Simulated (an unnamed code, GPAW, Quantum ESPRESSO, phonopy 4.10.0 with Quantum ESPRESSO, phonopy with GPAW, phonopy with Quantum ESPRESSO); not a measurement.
# RbBr (Pm-3m): phonons from several programs

Wanted: supercells of RbBr (Pm-3m) of one size, with several sources of forces.

Calculated with Quantum ESPRESSO 7.5; DFT LDA, scalar-relativistic, plane waves, PseudoDojo norm-conserving pseudopotentials (first level).

### 1. Starting point

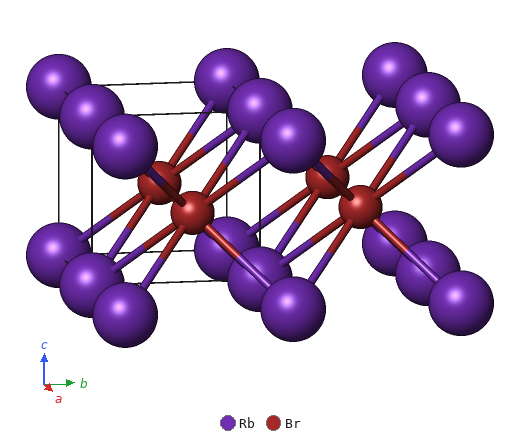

The cell as given, slightly off an axis (rubidium purple, bromine red). 2×2×1 cells are drawn. Some periodic images of atoms are drawn too.

### 2. A probe with smearing

A cheap run with smearing and empty bands tells whether the crystal has a gap, which sets the smearing width and the k meshes later on.

This step: DFT LDA, scalar-relativistic, plane waves, PAW; PAW set soft_1 (unnamed code).

input.yaml

```yaml
crystal:
  lattice:
    - [4.1260773, 0.0, 0.0]
    - [0.0, 4.1260773, 0.0]
    - [0.0, 0.0, 4.1260773]
  atoms:
    - { symbol: Rb, position: [0.0, 0.0, 0.0] }
    - { symbol: Br, position: [0.5, 0.5, 0.5] }
kpoints:
  mp_grid: { grid: [4, 4, 4] }
hamiltonian:
  xc: lda
  pseudopotentials: { kind: paw, paw: { folder: soft_1 }, xc_functional: pbe }
scf:
  occupations: { method: gaussian, width: 0.1 }
output:
  forces: true
  stress: true
  eigenvalues: true
```

Command:

```bash
$ dft run input.yaml --threads 4 --pin off --max-ram 9216MiB --backend cpu --events-out ev --progress --plain --runs-dir out
```

Numbers of over 12 decimals in the logs are rounded to 6 here.

Output:

```text
Engine: dft, aarch64-unknown-linux-gnu
Pseudopotentials: kind: paw
Pseudopotential: Rb, paw, valence charge 9, recommended cutoff 420 eV (normal), soft_1/Rb.paw
Pseudopotential: Br, paw, valence charge 7, recommended cutoff 420 eV (normal), soft_1/Br.paw
Functional definition: SPW92
  exchange = slater_x
  correlation = pw_c
Crystal: 2 atoms, lattice volume = 70.244 Å³
Basis set: ecut = 420 eV, 1357 PW (Γ)
Bands: 12, of which v1, the nominal top of the filled ones, is band 8 counted from 1 (7 counted from 0)
Symmetry: 48 space group operations
Space group: Pm-3m (ITA 221), of the structure as read, at distance tolerance 4.1e-5 Å
k-points: 10 of 64
Non-local potential: Rb, projectors of the file, l = 0: 3, l = 1: 2, l = 2: 2
Non-local potential: Br, projectors of the file, l = 0: 2, l = 1: 2, l = 2: 2
PAW form: soft (Blöchl's): semilocal exchange-correlation on the pseudo side does not see the compensation charge
[...]
E_ewald      = -819.941851
  E_core_change = 0.477770  (= ΣΔE_core)
  E_smearing   = -0.000000  (= −TS)
  E_closure    = 0.000000  (closes the sum)
  Σ components = -5868.095340   (vs F -5868.095340, Δ=0.00e0)
--- Forces (eV/Å), atoms counted from 1 ---
  atom   1  Rb    -0.00000000     0.00000000     0.00000000
  atom   2  Br     0.00000000    -0.00000000     0.00000000
  max |Σ_I F_I| component: 8.55e-31 eV/Å
--- Stress (GPa, compression-positive) ---
       -1.948570       0.000000       0.000000
        0.000000      -1.948570       0.000000
        0.000000       0.000000      -1.948570
  P = ⅓ Tr σ = -1.9486 GPa (-19.486 kbar)
--- Band table (eV; the first three rows and the last of 10) ---
  k-point 0: bands = [... 4 lower, -6.5254, 2.3222, 2.3222, 2.3222, 6.1512, 7.7933, 7.7933, 12.2977]
  k-point 1: bands = [... 4 lower, -6.5002, 1.3632, 2.2836, 2.2836, 7.4806, 8.2538, 9.0115, 12.0618]
  k-point 2: bands = [... 4 lower, -6.4746, 0.6793, 2.2422, 2.2422, 9.0942, 9.2491, 9.8165, 10.9552]
  k-point 9: bands = [... 4 lower, -6.7642, 1.0962, 1.0962, 1.0962, 10.4231, 10.4231, 10.4231, 11.6524]
[key lines of the parts left out:]
SCF converged after 7 iterations
Free energy (F): -5868.095340 eV
Fermi energy:    4.317123 eV
```

The job ended after 0.38 s (4 threads of Arm Neoverse V1, shared host; peak memory 0.28 GiB; 0.98 s of CPU time).

Worked out from the results:

- pressure: -1.949 GPa
- gap on the k-mesh: 3.671 eV
- volume per atom: 35.12 Å³

A gap of 3.7 eV opens on this mesh, so the crystal is taken as an insulator; the start stands at -1.9 GPa.

### 3. The level's own cell, Quantum ESPRESSO LDA

A level has its own equilibrium cell, which is sought here; levels that aren't relaxed below take the first one's cell. Plane waves with PseudoDojo NC potentials: the basis doesn't move with the atoms and converges with the cutoff.

This step: DFT LDA, scalar-relativistic, plane waves, PseudoDojo norm-conserving pseudopotentials (Quantum ESPRESSO 7.5).

relax.py

```python
import os
import numpy as np
from ase.io import read, write
from ase.calculators.espresso import Espresso, EspressoProfile
from ase.constraints import FixSymmetry
from ase.optimize import BFGS
from ase.filters import FrechetCellFilter

def calculator(label):
    return Espresso(profile=EspressoProfile(command='mpirun -n 4 pw.x -nk 4', pseudo_dir=os.path.abspath('pseudo')), directory=label,
                    pseudopotentials={'Rb': 'Rb.upf', 'Br': 'Br.upf'}, kpts=(6, 6, 6),
                    input_data=dict(ecutwfc=46.0, ecutrho=184.0, occupations='smearing', smearing='gaussian', degauss=0.002, conv_thr=1e-10,
                                    mixing_beta=0.7, electron_maxstep=200, tprnfor=True, tstress=True))

atoms = read('POSCAR')
atoms.set_constraint(FixSymmetry(atoms, symprec=1e-3))
atoms.calc = calculator('relax')
opt = BFGS(FrechetCellFilter(atoms), trajectory='relax.traj')
if not opt.run(fmax=0.002, steps=80):
    raise RuntimeError('relaxation not converged')
print('cell', atoms.cell.cellpar().round(4), 'volume per atom', round(atoms.get_volume() / len(atoms), 4))
```

POSCAR

```
Rb Br
 1.0000000000000000
     4.1260773000000004    0.0000000000000000    0.0000000000000000
     0.0000000000000000    4.1260773000000004    0.0000000000000000
     0.0000000000000000    0.0000000000000000    4.1260773000000004
 Rb  Br 
   1   1
Direct
  0.0000000000000000  0.0000000000000000  0.0000000000000000
  0.5000000000000000  0.5000000000000000  0.5000000000000000
```

Command:

```bash
$ python relax.py
```

Output:

```text
[clock times left out]
Step          Energy          fmax
BFGS:    0    -1170.587843        0.436634
BFGS:    1    -1170.595684        0.408033
BFGS:    2    -1170.639272        0.111934
BFGS:    3    -1170.642065        0.019247
BFGS:    4    -1170.642121        0.000659
cell [ 3.9665  3.9665  3.9665 90.     90.     90.    ] volume per atom 31.2031
```

Step by step:

```
step  energy less that of the first step (eV)  volume (Å³)
   1                                   0.0000        70.24
   2                                  -0.0078        69.59
   3                                  -0.0514        60.89
   4                                  -0.0542        62.67
   5                                  -0.0543        62.41
```

```
conventional cell, symmetrised  before  after   change
                         a (Å)   4.126  3.967   -3.9 %
                         b (Å)   4.126  3.967   -3.9 %
                         c (Å)   4.126  3.967   -3.9 %
              volume (Å³/atom)   35.12  31.20  -11.2 %
```

The relaxed structure:

```xyz
2
Lattice="3.9665 0.0000 0.0000 0.0000 3.9665 0.0000 0.0000 0.0000 3.9665" Properties=species:S:1:pos:R:3 pbc="T T T"
Rb    0.0000    0.0000    0.0000
Br    1.9833    1.9833    1.9833
```

Numbers from this step:

* volume per atom: 31.20 Å³

The cutoff is raised for this step, since the stress converges more slowly than the forces and a low one would shrink the cell.

### 4. Displaced cells, Quantum ESPRESSO LDA (own cell)

Moving one atom of a 2×2×2 supercell by 0.01 Å and reading all forces gives a row of force constants; symmetry keeps the number of cells small.

forces.py

```python
import os
import numpy as np
from ase.io import read, write
from ase.calculators.espresso import Espresso, EspressoProfile
from glob import glob

def calculator(label):
    return Espresso(profile=EspressoProfile(command='mpirun -n 4 pw.x -nk 4', pseudo_dir=os.path.abspath('pseudo')), directory=label,
                    pseudopotentials={'Rb': 'Rb.upf', 'Br': 'Br.upf'}, kpts=(3, 3, 3),
                    input_data=dict(ecutwfc=36.0, ecutrho=144.0, occupations='smearing', smearing='gaussian', degauss=0.002, conv_thr=1e-10,
                                    mixing_beta=0.7, electron_maxstep=200, tprnfor=True, tstress=False))

forces = []
for name in sorted(glob('POSCAR-*')):
    atoms = read(name, format='vasp')
    atoms.calc = calculator(name.replace('POSCAR', 'disp'))
    forces.append(atoms.get_forces())
    print(name, 'energy', round(atoms.get_potential_energy(), 6), 'eV  largest force', round(float(abs(forces[-1]).max()), 5), 'eV/A', flush=True)
np.save('forces.npy', np.array(forces))
```

POSCAR

```
Rb Br
 1.0000000000000000
     3.9665164000000002    0.0000000000000000    0.0000000000000000
     0.0000000000000000    3.9665164000000002    0.0000000000000000
     0.0000000000000000    0.0000000000000000    3.9665164000000002
 Rb  Br 
   1   1
Direct
  0.0000000000000000  0.0000000000000000  0.0000000000000000
  0.5000000000000000  0.5000000000000000  0.5000000000000000
```

displace.py

```python
import phonopy
from phonopy.interface.calculator import read_crystal_structure, write_supercells_with_displacements

cell, info = read_crystal_structure('POSCAR', interface_mode='vasp')
ph = phonopy.Phonopy(cell, supercell_matrix=[2, 2, 2], primitive_matrix='P')
ph.generate_displacements(distance=0.01)
write_supercells_with_displacements('vasp', ph.supercell, ph.supercells_with_displacements)
ph.save('phonopy_disp.yaml')
print(len(ph.supercells_with_displacements), 'displaced supercells of', len(ph.supercell), 'atoms')
```

Command:

```bash
$ python displace.py
$ python forces.py
```

Output:

```text
POSCAR-001 energy -9364.768765 eV  largest force 0.01731 eV/A
POSCAR-002 energy -9364.768756 eV  largest force 0.01908 eV/A
```

The largest force components lie between 0.017 and 0.019 eV/Å.

### 5. Force constants by phonopy, Quantum ESPRESSO LDA (own cell)

Forces over shifts give the constants, symmetry fills in the rest, and the drift of the forces is removed so that the acoustic modes vanish at Γ. Only wavevectors that fit the supercell are exact.

phonons.py

```python
import numpy as np
import phonopy

ph = phonopy.load('phonopy_disp.yaml', produce_fc=False, is_nac=False)
f = np.load('forces.npy')
ph.forces = f - f.mean(axis=1, keepdims=True)
ph.produce_force_constants()
ph.symmetrize_force_constants()
ph.run_mesh([2, 2, 2], is_gamma_center=True)
for q, w, x in zip(ph.mesh.qpoints, ph.mesh.weights, ph.mesh.frequencies):
    print('q', np.round(q, 4), 'weight', w, 'THz', np.round(x, 3))
ph.run_mesh([15, 15, 15], is_gamma_center=True)
ph.run_thermal_properties(temperatures=[100, 300], cutoff_frequency=0.05)
for t, F, S, C in zip(*ph.thermal_properties.thermal_properties):
    print(f'T {t:.0f} K  F {F:.3f} kJ/mol  S {S:.3f} J/K/mol  Cv {C:.3f} J/K/mol')
```

Command:

```bash
$ python phonons.py
```

Output:

```text
q [0. 0. 0.] weight 1 THz [-0.     0.     0.     2.656  2.656  2.656]
q [-0.5  0.   0. ] weight 3 THz [1.728 1.728 1.945 1.945 3.116 3.125]
q [-0.5 -0.5  0. ] weight 3 THz [1.608 1.761 1.937 1.937 3.143 3.143]
q [-0.5 -0.5 -0.5] weight 1 THz [2.39  2.39  2.39  2.752 2.752 2.752]
T 100 K  F 0.445 kJ/mol  S 50.465 J/K/mol  Cv 45.083 J/K/mol
T 300 K  F -15.783 kJ/mol  S 103.061 J/K/mol  Cv 49.311 J/K/mol
```

Worked out from the results:

```yaml
share_of_modes_beyond_3i_cm_minus1_on_the_dense_interpolated_mesh: 0
mean_frequency: 75 cm⁻¹
debye_temperature_second_moment: 144 K
logarithmic_mean_frequency: 72.2 cm⁻¹
lowest_frequency_on_the_path: 0 cm⁻¹
highest_optical_zone_centre_mode_no_lo_to_term: 88.58 cm⁻¹
lowest_optical_zone_centre_mode: 88.58 cm⁻¹
lowest_mode_on_the_q_mesh_acoustic_ones_at_the_zone_centre_apart: 53.63 cm⁻¹
zero_point_energy_per_atom: 13.95 meV
heat_capacity_at_300_k: 24.66 J/(mol atoms K)
vibrational_entropy_at_300_k: 51.55 J/(mol atoms K)
```

No LO-TO term; unit eigenvectors of the mass-weighted matrix. Modes at Γ, with each element's share of the kinetic energy:

```
mode  frequency (cm⁻¹)  symmetry  Rb %  Br %
   1               0.0       T1u    52    48
   2               0.0       T1u    52    48
   3               0.0       T1u    52    48
   4              88.6       T1u    48    52
   5              88.6       T1u    48    52
   6              88.6       T1u    48    52
```

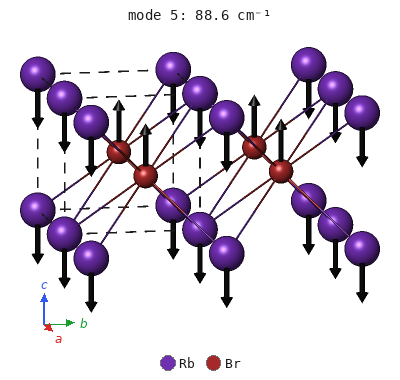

Displacement patterns of mode 5 at Γ; arrows are exaggerated. 2×2×1 cells are drawn. Some periodic images of atoms are drawn too.

Frequencies (cm⁻¹) at each irreducible wavevector; negative means imaginary. Frequencies by wavevector:

```
 q (fractions)  star  mode 1  mode 2  mode 3  mode 4  mode 5  mode 6
         0 0 0     1       0       0       0   88.58   88.58   88.58
      -0.5 0 0     3   57.65   57.65   64.86   64.86   103.9   104.2
   -0.5 -0.5 0     3   53.63   58.75    64.6    64.6   104.8   104.8
-0.5 -0.5 -0.5     1   79.72   79.72   79.72    91.8    91.8    91.8
```

Phonopy, no LO-TO term. The phonon branches at the labelled points (cm⁻¹):

```
    point  branch 1  branch 2  branch 3  branch 4  branch 5  branch 6
        Γ         0         0         0        89        89        89
        X        58        58        65        65       104       104
        M        54        59        65        65       105       105
        Γ         0         0         0        89        89        89
        R        80        80        80        92        92        92
        X        58        58        65        65       104       104
jump to R        80        80        80        92        92        92
        M        54        59        65        65       105       105
```

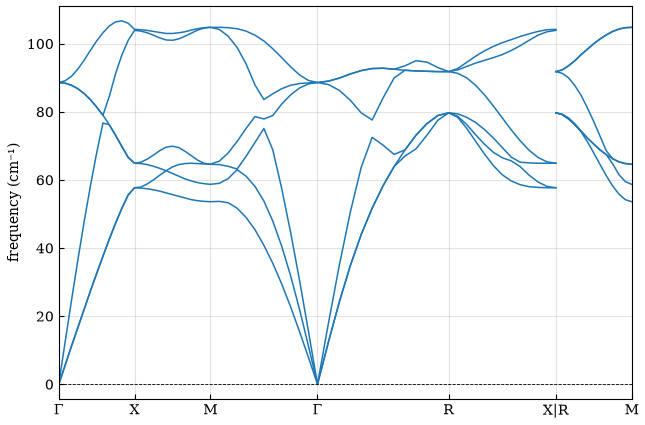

Phonon branches along the path.

The phonon density of states has structure finer than the step of the table below, so its rows give means over 10 cm⁻¹, whole bins alone (the curve runs from -10 to 120 cm⁻¹). Peaks (cm⁻¹: height): Br 66.0: 0.0780, 101.9: 0.0882; Rb 66.8: 0.0803, 101.1: 0.0592.

Phonopy on the run's constants, 15x15x15 mesh, Gaussian sigma 2.0 cm-1. The phonon density of states by wavenumber; means over each step; values in 1/cm⁻¹/cell:

```
wavenumber (cm⁻¹)       Br       Rb
                0   5.0e-5   5.1e-5
               10   3.6e-4   3.9e-4
               20  0.00181  0.00200
               30  0.00413  0.00483
               40  0.00922   0.0119
               50   0.0166   0.0335
               60   0.0392   0.0658
               70   0.0643   0.0690
               80   0.0433   0.0334
               90   0.0389   0.0235
              100   0.0734   0.0499
              110  0.00868  0.00562
```

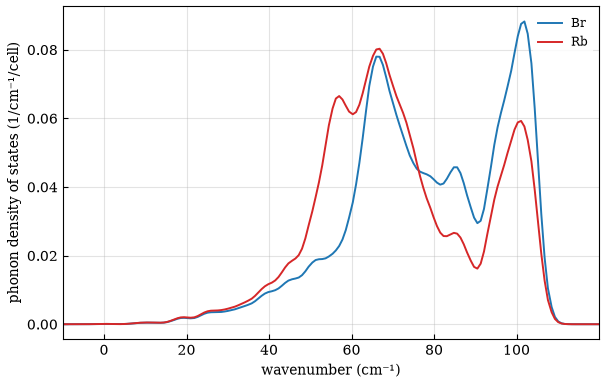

Phonon density of states against wavenumber.

Harmonic thermodynamic functions per atom, summed by phonopy over a mesh off the zone centre; melting is ignored. Thermodynamic functions:

```
T (K)  F_vib (meV/atom)  S (J/mol-atom/K)  C_V (J/mol-atom/K)
    0             13.95                 0                   0
   50                12             11.21               17.08
  100               2.3             25.24               22.55
  200            -33.22             41.61               24.31
  300            -81.83             51.55               24.66
  400            -139.1             58.66               24.78
  500            -202.9              64.2               24.84
  600            -271.8             68.73               24.87
  700            -345.1             72.56               24.89
  800            -422.1             75.89                24.9
  900            -502.3             78.82               24.91
 1000            -585.4             81.45               24.92
```

The lowest mode on the 2×2×2 mesh, acoustic ones at Γ apart, lies at 54 cm⁻¹.

### 6. Relaxing the cell, GPAW LDA

A level has its own equilibrium cell, which is sought here; levels that aren't relaxed below take the first one's cell. Plane waves don't move with the atoms and converge with the cutoff; the PAW setups add fixed atomic parts.

This step: DFT LDA, scalar-relativistic, plane waves, GPAW PAW setups (GPAW 26.7.0).

relax.py

```python
import os
import numpy as np
from ase.io import read, write
from gpaw import GPAW, PW, FermiDirac
from ase.constraints import FixSymmetry
from ase.optimize import BFGS
from ase.filters import FrechetCellFilter

def calculator(label):
    return GPAW(mode=PW(650), xc='LDA', kpts={'size': (6, 6, 6), 'gamma': True}, occupations=FermiDirac(0.01),
                convergence={'forces': 1e-4, 'density': 1e-7}, maxiter=200, txt=label + '.txt')

atoms = read('POSCAR')
atoms.set_constraint(FixSymmetry(atoms, symprec=1e-3))
atoms.calc = calculator('relax')
opt = BFGS(FrechetCellFilter(atoms), trajectory='relax.traj')
if not opt.run(fmax=0.002, steps=80):
    raise RuntimeError('relaxation not converged')
print('cell', atoms.cell.cellpar().round(4), 'volume per atom', round(atoms.get_volume() / len(atoms), 4))
```

POSCAR is that of step 4.

Command:

```bash
$ mpirun -n 4 gpaw python relax.py
```

Output:

```text
[clock times left out]
Step          Energy          fmax
BFGS:    0       -6.699089        0.011093
BFGS:    1       -6.699098        0.010028
BFGS:    2       -6.699159        0.000042
cell [ 3.9698  3.9698  3.9698 90.     90.     90.    ] volume per atom 31.2804
cell [ 3.9698  3.9698  3.9698 90.     90.     90.    ] volume per atom 31.2804
cell [ 3.9698  3.9698  3.9698 90.     90.     90.    ] volume per atom 31.2804
cell [ 3.9698  3.9698  3.9698 90.     90.     90.    ] volume per atom 31.2804
```

Little changed from the start: no atom moved by 0.005 Å and no cell edge by 0.1 %.

Worked out from the results:

- volume per atom: 31.28 Å³

Its volume is 0.2 % above that of the first level. The cutoff is raised for this step, since the stress converges more slowly than the forces and a low one would shrink the cell.

### 7. Displaced cells, GPAW LDA (own cell)

forces.py

```python
import os
import numpy as np
from ase.io import read, write
from gpaw import GPAW, PW, FermiDirac
from glob import glob
from ase.parallel import parprint, world

def calculator(label):
    return GPAW(mode=PW(500), xc='LDA', kpts={'size': (3, 3, 3), 'gamma': True}, occupations=FermiDirac(0.01),
                convergence={'forces': 1e-4, 'density': 1e-7}, maxiter=200, txt=label + '.txt')

forces = []
for name in sorted(glob('POSCAR-*')):
    atoms = read(name, format='vasp')
    atoms.calc = calculator(name.replace('POSCAR', 'disp'))
    forces.append(atoms.get_forces())
    parprint(name, 'energy', round(atoms.get_potential_energy(), 6), 'eV  largest force', round(float(abs(forces[-1]).max()), 5), 'eV/A', flush=True)
if world.rank == 0:
    np.save('forces.npy', np.array(forces))
```

POSCAR

```
Rb Br
 1.0000000000000000
     3.9697903000000010    0.0000000000000000    0.0000000000000000
     0.0000000000000000    3.9697903000000010    0.0000000000000000
     0.0000000000000000    0.0000000000000000    3.9697903000000010
 Rb  Br 
   1   1
Direct
  0.0000000000000000  0.0000000000000000  0.0000000000000000
  0.5000000000000000  0.5000000000000000  0.5000000000000000
```

displace.py is that of step 4.

Command:

```bash
$ python displace.py
$ mpirun -n 4 gpaw python forces.py
```

Output:

```text
POSCAR-001 energy -53.562638 eV  largest force 0.01746 eV/A
POSCAR-002 energy -53.562629 eV  largest force 0.01926 eV/A
```

Worked out from the results:

- net force left over, by displaced cell: 0, 0 eV/Å

The largest force components lie between 0.017 and 0.019 eV/Å.

[end of part 1 of 2]

[Host names and launcher messages were left out of these logs when they were recorded.]

[Logs are printed without paths, hosts, clocks, repeated set-up lines and the standing remarks that a program may print on its own settings, such as how far it seeks lower states.]

[Hosts, paths, dates, database ids (printed as entryN), source tags and the programs' standing remarks are cut or masked in the printed files.]
